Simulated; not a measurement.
# Run report: CH₄O, geometry relaxation

- system: CH₄O
- method: RKS PBE0-D4/def2-TZVP

Figures and captions count atoms from 1; the log counts them from 0 in places.

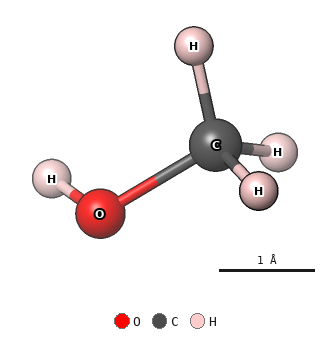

**Figure 1.** The starting structure (ball-and-stick view, seen at a tilt).

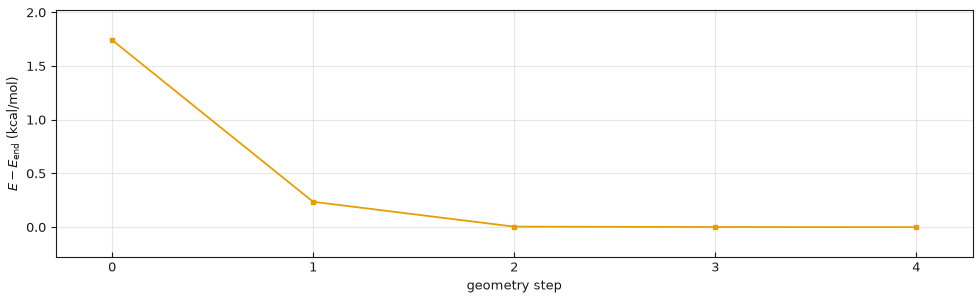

**Figure 2.** Progress of the relaxation, step by step (the first geometry is step 0 here and step 1 in the log).

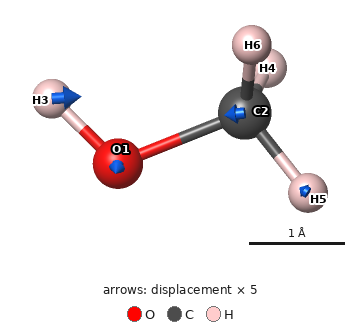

**Figure 3.** The starting structure with the displacements as blue arrows, magnified 5 times (ball-and-stick view, seen on its broad side). The two geometries are laid on each other by the best rigid fit. The atom that moves furthest after the best rigid fit is H3 (0.063 Å). By element the largest moves are H 0.063 Å, C 0.045 Å, O 0.028 Å. Among the contacts that change: O1–C2 1.440 → 1.409 Å, O1–H3 0.984 → 0.959 Å, C2–H4 1.088 → 1.097 Å. Among the angles that change: C2–O1–H3 113.8° → 108.5°, O1–C2–H4 108.4° → 112.4°, H4–C2–H6 110.9° → 108.6°. The energy falls by 1.74 kcal/mol in 4 geometry steps. The largest force component goes from 1.3 to 0.00086 eV/Å. (Atoms are counted from 1 in the order of the input.)

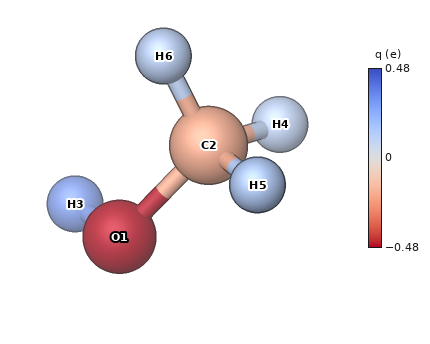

**Figure 4.** Mulliken charges, as the colour of each atom (ball-and-stick view, seen at a tilt; atoms are numbered from 1 in the order of the input; Mulliken charges depend strongly on the basis). By element: O −0.46, C −0.19 and H +0.11 to +0.31 e.

These pictures come from the run below.

## Input file
```yaml
crystal:
  periodic: [false, false, false]
  atoms:
    - {symbol: O, position_ang: [-0.149365, 1.060438, -0.131467]}
    - {symbol: C, position_ang: [0.780408, 0.785651, -1.195778]}
    - {symbol: H, position_ang: [0.105167, 1.826456, 0.430559]}
    - {symbol: H, position_ang: [0.797659, 1.642547, -1.866533]}
    - {symbol: H, position_ang: [0.407428, -0.089630, -1.720443]}
    - {symbol: H, position_ang: [1.772882, 0.590257, -0.787085]}
basis:
  gaussian: {orbitals: def2-TZVP}
hamiltonian: {xc: pbe0, dispersion: d4}
relax: {f_tol: 0.005, max_steps: 200}
```

Command:
```bash
dft run in.yaml --threads 8 --pin off --events-out ev --progress --plain --max-ram 19148MiB
```

## The program's output
```
Functional definition: PBE0
  name "PBE0"
  cite "Adamo & Barone, J. Chem. Phys. 110, 6158 (1999) doi:10.1063/1.478522"
  cite "Perdew, Burke & Ernzerhof, Phys. Rev. Lett. 77, 3865 (1996) doi:10.1103/PhysRevLett.77.3865"
  parent pbe
  parameter a = 0.25
  parameter kappa = 0.804
  parameter beta = 0.06672455060314922
  exchange = (1 - a)*pbe_x(kappa = kappa, mu = beta*pi^2/3) + a*exact_x
  correlation = pbe_c(beta = beta)
507 factors; their error is unknown
mean field evaluation 1: about -3142.2535 eV, gradient 4.8e1 eV
mean field evaluation 2: about -3139.2077 eV, gradient 6.3e1 eV
mean field evaluation 4: about -3146.5669 eV, gradient 2.2e0 eV
mean field evaluation 8: about -3146.5747 eV, gradient 2.9e-2 eV
mean field -3146.57473465 eV, -115.6344886733 hartree, gradient 1.5e-5 eV, S^2 0.000000; 0 other end points of the search recorded, 0 dependent functions left out
the calculation of the forces begins
reference -3146.57475685 eV, -115.6344894892 hartree; 9, 9 occupied and 77, 77 virtual orbitals, 507 factors
relax step   1: F+E_penalty+E_count = -3146.60822408 eV  Δ(F+E_penalty+E_count) = +0.000e0 eV  max|allowed force component| = 1.261e0 eV/Å  Δτ_max = 0.0000 Å  (23 SCF iters, accepted)
these checks for a lower state are left out or cut short: starts, cluster_reference, orbital_swaps, neighbouring_geometries, increment
507 factors; their error is unknown
mean field evaluation 16: about -3146.6420 eV, gradient 1.6e-2 eV
mean field -3146.64003505 eV, -115.6368884187 hartree, gradient 1.5e-5 eV, S^2 0.000000; 0 other end points of the search recorded, 0 dependent functions left out
the calculation of the forces begins
reference -3146.64005730 eV, -115.6368892364 hartree; 9, 9 occupied and 77, 77 virtual orbitals, 507 factors
relax step   2: F+E_penalty+E_count = -3146.67356043 eV  Δ(F+E_penalty+E_count) = -6.534e-2 eV  max|allowed force component| = 5.812e-1 eV/Å  Δτ_max = 0.0405 Å  (28 SCF iters, accepted)
these checks for a lower state are left out or cut short: starts, cluster_reference, orbital_swaps, neighbouring_geometries, increment
507 factors; their error is unknown
mean field -3146.65002334 eV, -115.6372554818 hartree, gradient 1.4e-5 eV, S^2 0.000000; 0 other end points of the search recorded, 0 dependent functions left out
the calculation of the forces begins
reference -3146.65004567 eV, -115.6372563023 hartree; 9, 9 occupied and 77, 77 virtual orbitals, 507 factors
relax step   3: F+E_penalty+E_count = -3146.68359248 eV  Δ(F+E_penalty+E_count) = -1.003e-2 eV  max|allowed force component| = 3.803e-2 eV/Å  Δτ_max = 0.0262 Å  (28 SCF iters, accepted)
these checks for a lower state are left out or cut short: starts, cluster_reference, orbital_swaps, neighbouring_geometries, increment
507 factors; their error is unknown
mean field evaluation 32: about -3146.6502 eV, gradient 9.8e-5 eV
mean field -3146.65018295 eV, -115.6372613474 hartree, gradient 1.3e-5 eV, S^2 0.000000; 0 other end points of the search recorded, 0 dependent functions left out
the calculation of the forces begins
reference -3146.65020530 eV, -115.6372621686 hartree; 9, 9 occupied and 77, 77 virtual orbitals, 507 factors
relax step   4: F+E_penalty+E_count = -3146.68375627 eV  Δ(F+E_penalty+E_count) = -1.638e-4 eV  max|allowed force component| = 1.776e-2 eV/Å  Δτ_max = 0.0033 Å  (29 SCF iters, accepted)
these checks for a lower state are left out or cut short: starts, cluster_reference, orbital_swaps, neighbouring_geometries, increment
507 factors; their error is unknown
mean field -3146.65022597 eV, -115.6372629281 hartree, gradient 1.3e-5 eV, S^2 0.000000; 0 other end points of the search recorded, 0 dependent functions left out
the calculation of the forces begins
reference -3146.65024831 eV, -115.6372637494 hartree; 9, 9 occupied and 77, 77 virtual orbitals, 507 factors
relax step   5: F+E_penalty+E_count = -3146.68379937 eV  Δ(F+E_penalty+E_count) = -4.311e-5 eV  max|allowed force component| = 8.565e-4 eV/Å  Δτ_max = 0.0061 Å  (28 SCF iters, accepted)
507 factors; their error is unknown
mean field -3146.65022597 eV, -115.6372629281 hartree, gradient 1.3e-5 eV, S^2 0.000000; 1 other end points of the search recorded, 0 dependent functions left out
the calculation of the forces begins
reference -3146.65024831 eV, -115.6372637494 hartree; 9, 9 occupied and 77, 77 virtual orbitals, 507 factors
Total energy: -3146.68382172 eV, -115.6384975493 hartree
Atom 0 at    -0.160439     1.037617    -0.119331 Å, force     0.000857     0.000607     0.000510 eV/Å
Atom 1 at     0.757812     0.805208    -1.162407 Å, force     0.000036    -0.000351    -0.000212 eV/Å
Atom 2 at     0.129430     1.806353     0.375782 Å, force    -0.000774    -0.000423    -0.000767 eV/Å
Atom 3 at     0.810896     1.644150    -1.867497 Å, force    -0.000118    -0.000279     0.000585 eV/Å
Atom 4 at     0.408032    -0.072621    -1.706615 Å, force     0.000246     0.000722     0.000270 eV/Å
Atom 5 at     1.768447     0.595011    -0.790678 Å, force    -0.000247    -0.000276    -0.000386 eV/Å
Dipole moment:     0.278863     0.203210    -0.048597 e Å
```

## Trajectory as extended XYZ (Å, eV, eV/Å), 5 frames, from step=1 to step=5
```
6
Properties=species:S:1:pos:R:3:forces:R:3 step=1 energy=-3146.60822
O    -0.1494    1.0604   -0.1315    0.1613   0.2213   0.2723
C     0.7804    0.7857   -1.1958   -0.6718   0.8322   1.2613
H     0.1052    1.8265    0.4306    0.1017  -0.9150  -1.0201
H     0.7977    1.6425   -1.8665    0.2564  -0.0026  -0.3425
H     0.4074   -0.0896   -1.7204   -0.0231  -0.0577   0.0081
H     1.7729    0.5903   -0.7871    0.1755  -0.0783  -0.1791
6
Properties=species:S:1:pos:R:3:forces:R:3 step=2 energy=-3146.67356
O    -0.1618    1.0461   -0.1265    0.2202   0.0714  -0.0826
C     0.7704    0.8040   -1.1770   -0.4734   0.1917   0.5812
H     0.1202    1.8039    0.4005    0.0424  -0.2323  -0.2846
H     0.8115    1.6425   -1.8775    0.0694   0.0249  -0.0878
H     0.4020   -0.0763   -1.6996    0.0560  -0.0417  -0.0885
H     1.7719    0.5956   -0.7906    0.0855  -0.0140  -0.0377
6
Properties=species:S:1:pos:R:3:forces:R:3 step=3 energy=-3146.68359
O    -0.1630    1.0409   -0.1244   -0.0234  -0.0210   0.0055
C     0.7580    0.8061   -1.1643   -0.0380  -0.0143   0.0231
H     0.1346    1.8002    0.3789    0.0048   0.0370   0.0241
H     0.8108    1.6438   -1.8699    0.0081   0.0030  -0.0237
H     0.4073   -0.0744   -1.7038    0.0247   0.0090  -0.0174
H     1.7664    0.5991   -0.7872    0.0237  -0.0137  -0.0117
6
Properties=species:S:1:pos:R:3:forces:R:3 step=4 energy=-3146.68376
O    -0.1635    1.0405   -0.1217    0.0176  -0.0094  -0.0178
C     0.7571    0.8059   -1.1629   -0.0023   0.0023   0.0042
H     0.1326    1.8028    0.3795   -0.0018   0.0080   0.0028
H     0.8112    1.6429   -1.8705   -0.0027   0.0000   0.0075
H     0.4093   -0.0734   -1.7056   -0.0053  -0.0023   0.0000
H     1.7675    0.5970   -0.7895   -0.0055   0.0014   0.0033
6
Properties=species:S:1:pos:R:3:forces:R:3 step=5 energy=-3146.68380
O    -0.1604    1.0376   -0.1193    0.0009   0.0006   0.0005
C     0.7578    0.8052   -1.1624    0.0000  -0.0004  -0.0002
H     0.1294    1.8064    0.3758   -0.0008  -0.0004  -0.0008
H     0.8109    1.6442   -1.8675   -0.0001  -0.0003   0.0006
H     0.4080   -0.0726   -1.7066    0.0002   0.0007   0.0003
H     1.7684    0.5950   -0.7907   -0.0002  -0.0003  -0.0004
```

## Summary

- outcome: converged
- total energy: −3146.6838 eV
- mean-field energy: −3146.6502 eV
- dispersion energy: −0.0336 eV
- SCF solution under orbital rotations: stable
- largest force (length of the vector) at the end: 0.001 eV/Å
- dipole moment: 1.67 D
- hardware: 8 threads of Arm Neoverse V2, 23 GiB of memory available, shared host
- wall time: 1.2 s (CPU time 6.7 s)
- peak memory: 0.51 GiB
